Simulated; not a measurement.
# AlN: symmetry broken, then relaxed

This session takes AlN and sets out to disturb the structure and relax it again and break the symmetry and see whether a relaxation comes back.

Program: an electronic-structure code. Level of theory: DFT r2SCAN, scalar-relativistic, plane waves, PAW. These are calculated values, not measurements.

1 further run of the same task is left out (set aside as unsound or not needed).

**1. Starting point**

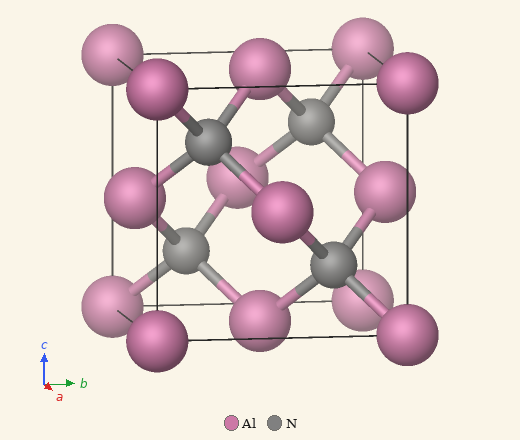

Start, viewed slightly off an axis; aluminium pink, nitrogen grey. Atoms on the faces are drawn again on the opposite ones. The cell drawn here is the conventional one.

Structure file:

```xyz
2
Lattice="0.0000 2.1849 2.1849 2.1849 0.0000 2.1849 2.1849 2.1849 0.0000" Properties=species:S:1:pos:R:3 pbc="T T T"
Al    0.0000    0.0000    0.0000
N     3.2774    3.2774    3.2774
```

It goes back to an entry of the Materials Project, which need not be the stable form.

It is the result of an earlier relaxation at this level (volume 10.43 Å³/atom; gap on the mesh: 3.94 eV).

**2. The reference cell**

Reference values: F = -928.4371 eV; pressure 0.00 GPa; largest force 0.000 eV/Å; gap on the mesh 3.94 eV. It was computed beforehand with the settings of the runs below.

**3. Breaking the symmetry**

All atoms moved at random, sigma 0.1 Å a component, cell strained at random, sigma 0.1. Displacements in the unstrained cell, with the mean shift removed:

```tsv
atom	ux (Å)	uy (Å)	uz (Å)
Al1	-0.121	-0.080	-0.091
N2	0.121	0.080	0.091
```

Strain (xx, yy, zz, yz, xz, xy; engineering shear): (-0.0832, -0.0188, 0.0298, -0.1741, 0.0050, 0.1002).

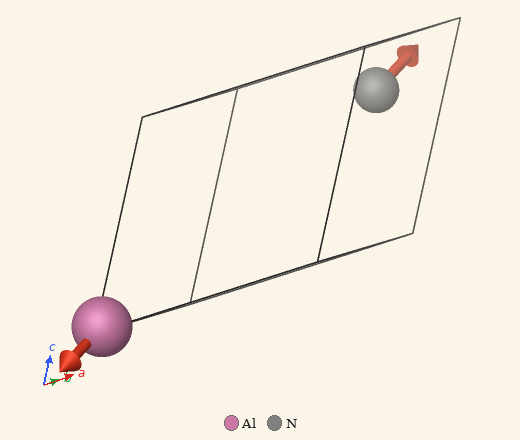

The displacements as arrows, enlarged. Each atom of the cell is drawn once.

**4. Single point of the disturbed structure**

input.yaml

```yaml
crystal:
  lattice:
    - [0.1148943049, 1.9534918368, 2.0597957491]
    - [2.0085114331, -0.0808049681, 2.255495022]
    - [2.1124768164, 2.253156493, -0.1847703514]
  atoms:
    - { symbol: Al, position: [-0.0112763166, -0.0303067994, -0.0252449388] }
    - { symbol: "N", position: [0.7612763166, 0.7803067994, 0.7752449388] }
basis:
  ecutwfc: 500
kpoints:
  mp_grid: { grid: [8, 8, 8] }
hamiltonian:
  xc: r2scan
scf:
  occupations: { method: gaussian, width: 0.05 }
output:
  forces: true
  stress: true
  eigenvalues: true
```

Launch:

```sh
> dft run input.yaml --threads 2 --pin off --max-ram 5120MiB --backend cpu --events-out ev --progress --plain --runs-dir out
```

Log, shortened:

```text
Warning: RAYON_NUM_THREADS=2 ignored (pool sized by the plan → 2); use --threads N
[...]
Pseudopotentials: kind: paw
Pseudopotential: Al, paw, valence charge 3, recommended cutoff 500 eV (meta_gga), Al.paw
Pseudopotential: N, paw, valence charge 5, recommended cutoff 500 eV (meta_gga), N.paw
Functional definition: r2SCAN
[...]
Crystal: 2 atoms, lattice volume = 19.124 Å³
Basis set: ecut = 500 eV, 487 PW (Γ), exchange–correlation on 96×96×96 points (64 copies of the dense FFT grid, shifted against one another)
Bands: 8, of which v1, the nominal top of the filled ones, is band 4 counted from 1 (3 counted from 0)
Symmetry: 1 space group operations
Space group: P1 (ITA 1), of the structure as read, at distance tolerance 2.7e-5 Å
k-points: 260 of 512 (time reversal used)
[...]
SCF iter   1: F=—  HF=-925.571371 eV  |F-HF|=—  |Δ(HF+E_count)|=         —  Δρ=7.63e-3  dr2=1.12e-2  dr2_τ=2.80e-1  ethr=1.77e-3  ⟨swp⟩=6.0  Hψ=16726  notcnv=0
[...]
SCF iter   6: F=-925.641721 eV  HF=-925.641721 eV  |F-HF|=4.23e-8  |Δ(HF+E_count)|=   1.16e-8  Δρ=2.16e-5  dr2=9.45e-8  dr2_τ=1.76e-9  ethr=1.25e-9  ⟨swp⟩=2.2  Hψ=7464  notcnv=0
[...]
SCF converged after 6 iterations
Free energy (F): -925.641721 eV
[...]
E sigma→0 (E₀):  -925.641721 eV
Fermi energy:    9.761962 eV
[...]
--- Forces (eV/Å), atoms counted from 1 ---
  atom   1  Al     9.64617713     8.05116911     8.29370579
  atom   2  N     -9.64633709    -8.05123466    -8.29373563
[...]
--- Stress (GPa, compression-positive) ---
       64.488006      29.270792      47.418371
       29.270618      78.387211      90.022199
       47.418398      90.023212      61.237973
  P = ⅓ Tr σ = 68.0377 GPa (680.377 kbar)
--- Band table (eV; the first three rows and the last of 260) ---
  k-point 0: bands = ["-8.7417", "6.7050", "7.2853", "8.2795", "12.2473", "19.8711", "22.5872", "24.7090"]
[...]
```

Run time: 5 s. Hardware: 2 threads of Arm Neoverse V1, shared host; peak memory 0.41 GiB.

**5. Relaxation of the disturbed structure**

Edit input.yaml of step 4 so:

```diff
@@ -20 +20,9 @@
   eigenvalues: true
+  write_density: true
+  write_potential: true
+  elf: true
+  volumetric_format: npy
+relax:
+  adjacent_minimum: "off"
+  f_tol: 0.01
+  max_steps: 80
```

Launch:

```sh
> dft run input.yaml --threads 2 --pin off --max-ram 5120MiB --backend cpu --events-out ev --progress --plain --runs-dir out
```

Log, shortened:

```text
Warning: output.stress: scf.convergence.dr2_threshold = 1e-7 eV (the SCF's general default) is looser than the 2e-10 eV advised for a printed stress (1e-10 eV for each atom of the cell: 2). What an SCF threshold leaves in a stress goes as its square root, and in the free energy as the [...]
Warning: RAYON_NUM_THREADS=2 ignored (pool sized by the plan → 2); use --threads N
[...]
[... 4 set-up lines as earlier in the session ...]
[...]
Crystal: 2 atoms, lattice volume = 19.124 Å³
Basis set: ecut = 500 eV, 487 PW (Γ), exchange–correlation on 96×96×96 points (64 copies of the dense FFT grid, shifted against one another)
Bands: 8, of which v1, the nominal top of the filled ones, is band 4 counted from 1 (3 counted from 0)
[... 2 set-up lines as earlier in the session ...]
[...]
SCF iter   2: F=-927.796530 eV  HF=-927.796530 eV  |F-HF|=1.88e-9  |Δ(HF+E_count)|=   4.92e-9  Δρ=6.49e-6  dr2=2.95e-9  dr2_τ=2.63e-10  ethr=1.58e-10  ⟨swp⟩=6.0  Hψ=8154  notcnv=0
[...]
SCF converged after 2 iterations
Free energy (F): -927.796530 eV
[...]
E sigma→0 (E₀):  -927.796530 eV
Fermi energy:    9.811612 eV
[...]
--- Forces (eV/Å), atoms counted from 1 ---
  atom   1  Al     0.00038443    -0.00006854    -0.00042186
  atom   2  N     -0.00040468     0.00006511     0.00038295
[...]
--- Stress (GPa, compression-positive) ---
       19.945195     -23.827787       5.194303
      -23.827570      24.938512      31.636406
        5.194244      31.636284      11.917973
  P = ⅓ Tr σ = 18.9339 GPa (189.339 kbar)
--- Band table (eV; the first three rows and the last of 260) ---
  k-point 0: bands = ["-8.5250", "6.9418", "7.9285", "8.8331", "12.4550", "20.0459", "22.2626", "25.0249"]
[...]
--- Relaxed structure (6 steps of the walk, 6 accepted, 0 SCFs on fresh bases) ---
  F+E_penalty+E_count = -927.79653021 eV   max|allowed force component| = 4.287e-4 eV/Å
  atoms:
    - { symbol: Al, position: [-0.030054778812217818, 0.0146182393390074, 0.020385265222978878] }
    - { symbol: N, position: [0.7800547788122174, 0.7353817606609927, 0.729614734777021] }
```

Wall time 37 s (2 threads of Arm Neoverse V1, shared host); peak memory 0.45 GiB.

The steps of the relaxation:

```csv
step,E - E(step 1) (eV/cell),largest force component (eV/Å)
1,0.0000,9.6463
2,-1.1582,6.1159
3,-2.1513,0.2992
4,-2.1547,0.0539
5,-2.1548,0.0004
6,-2.1548,0.0004
```

Step 1 is the start.

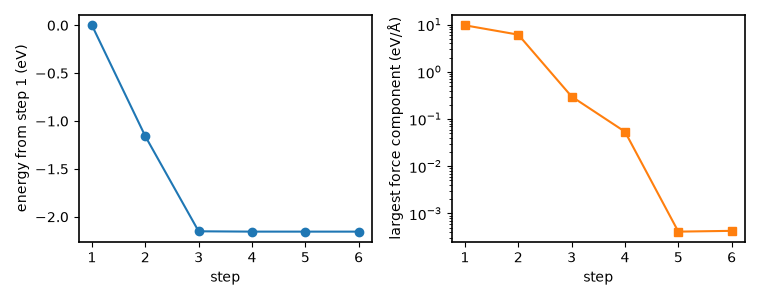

Energy and largest force along the relaxation.

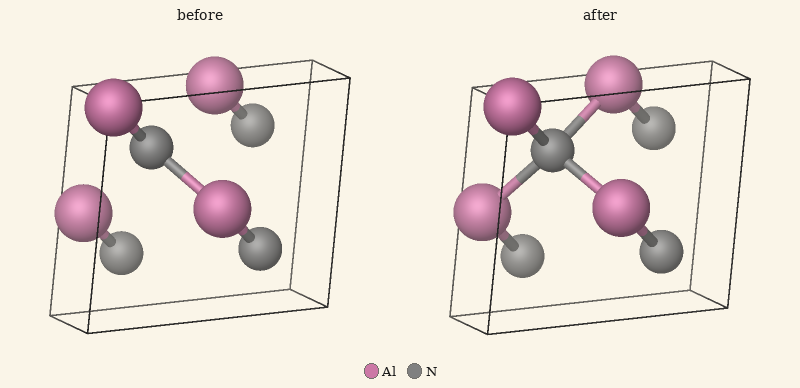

Before and after, at one scale.

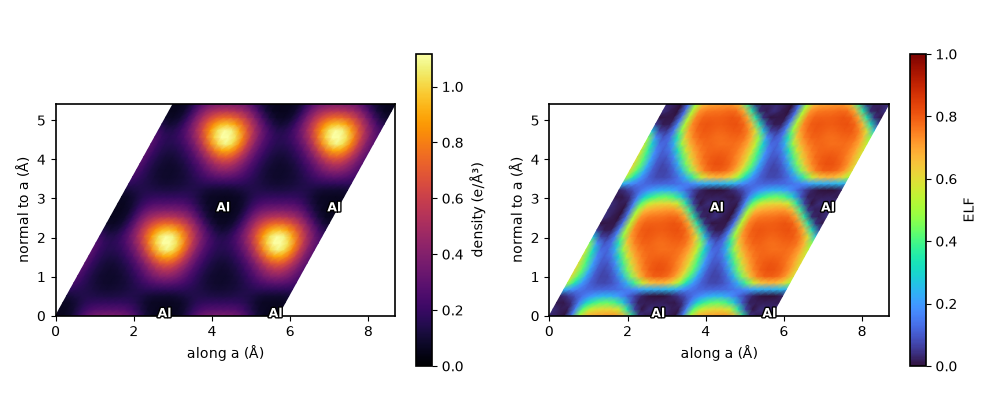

Density (left) and ELF (right) in a lattice plane of the grid's cell (edges 2.84 and 3.09 Å, at 0.015 of the third edge), which holds Al. Only atoms in the plane are labelled. Both are smooth fields of the valence electrons: close to the nuclei they are not physical.

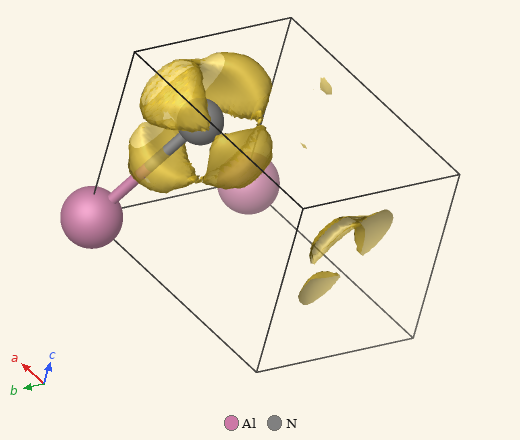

Surface of ELF = 0.83, drawn in one cell.

Maxima of ELF outside the ion cores: 0.89 on the N–Al line, 0.8 Å from N.

**6. Breaking the symmetry**

All atoms moved at random, sigma 0.1 Å a component. Displacements in the unstrained cell, with the mean shift removed:

```tsv
atom	ux (Å)	uy (Å)	uz (Å)
Al1	-0.062	0.016	0.021
N2	0.062	-0.016	-0.021
```

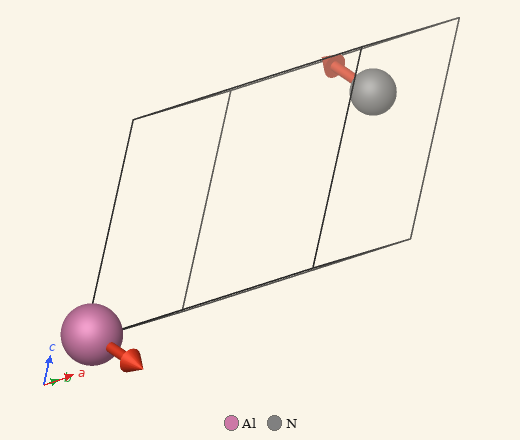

The displacements as arrows, enlarged. Each atom of the cell is drawn once.

**7. Single point of the disturbed structure**

input.yaml

```yaml
crystal:
  lattice:
    - [0.0, 2.1849006246, 2.1849006246]
    - [2.1849006246, 0.0, 2.1849006246]
    - [2.1849006246, 2.1849006246, 0.0]
  atoms:
    - { symbol: Al, position: [0.0227564723, -0.0129838663, -0.0154987839] }
    - { symbol: "N", position: [0.7272435277, 0.7629838663, 0.7654987839] }
basis:
  ecutwfc: 500
kpoints:
  mp_grid: { grid: [8, 8, 8] }
hamiltonian:
  xc: r2scan
scf:
  occupations: { method: gaussian, width: 0.05 }
output:
  forces: true
  stress: true
  eigenvalues: true
```

Launch:

```sh
> dft run input.yaml --threads 2 --pin off --max-ram 5120MiB --backend cpu --events-out ev --progress --plain --runs-dir out
```

Log, shortened:

```text
Warning: RAYON_NUM_THREADS=2 ignored (pool sized by the plan → 2); use --threads N
[...]
[... 4 set-up lines as earlier in the session ...]
[...]
Crystal: 2 atoms, lattice volume = 20.861 Å³
Basis set: ecut = 500 eV, 531 PW (Γ), exchange–correlation on 96×96×96 points (64 copies of the dense FFT grid, shifted against one another)
Bands: 8, of which v1, the nominal top of the filled ones, is band 4 counted from 1 (3 counted from 0)
[... 1 set-up line as earlier in the session ...]
Space group: P1 (ITA 1), of the structure as read, at distance tolerance 2.8e-5 Å
k-points: 260 of 512 (time reversal used)
[...]
SCF iter   1: F=—  HF=-928.219885 eV  |F-HF|=—  |Δ(HF+E_count)|=         —  Δρ=7.02e-3  dr2=1.11e-2  dr2_τ=1.60e-1  ethr=1.77e-3  ⟨swp⟩=4.8  Hψ=15640  notcnv=0
[...]
SCF iter   6: F=-928.289325 eV  HF=-928.289325 eV  |F-HF|=2.62e-8  |Δ(HF+E_count)|=   3.03e-8  Δρ=1.61e-5  dr2=6.32e-8  dr2_τ=1.10e-9  ethr=1.25e-9  ⟨swp⟩=5.0  Hψ=10518  notcnv=0
[...]
SCF converged after 6 iterations
Free energy (F): -928.289325 eV
[...]
E sigma→0 (E₀):  -928.289325 eV
Fermi energy:    8.812152 eV
[...]
--- Forces (eV/Å), atoms counted from 1 ---
  atom   1  Al     1.93840616    -0.83901407    -0.92773129
  atom   2  N     -1.93843653     0.83901627     0.92772079
[...]
--- Stress (GPa, compression-positive) ---
        0.627711      -4.211552      -3.826196
       -4.210831       3.488873       8.962452
       -3.825531       8.962492       3.313569
  P = ⅓ Tr σ = 2.4767 GPa (24.767 kbar)
--- Band table (eV; the first three rows and the last of 260) ---
  k-point 0: bands = ["-9.0538", "6.2840", "6.7433", "7.0069", "11.4905", "20.1660", "20.2046", "20.2801"]
[...]
```

It took 5 s on 2 threads of Arm Neoverse V1, shared host; peak memory 0.41 GiB.

(Continued in part 2 of 2.)
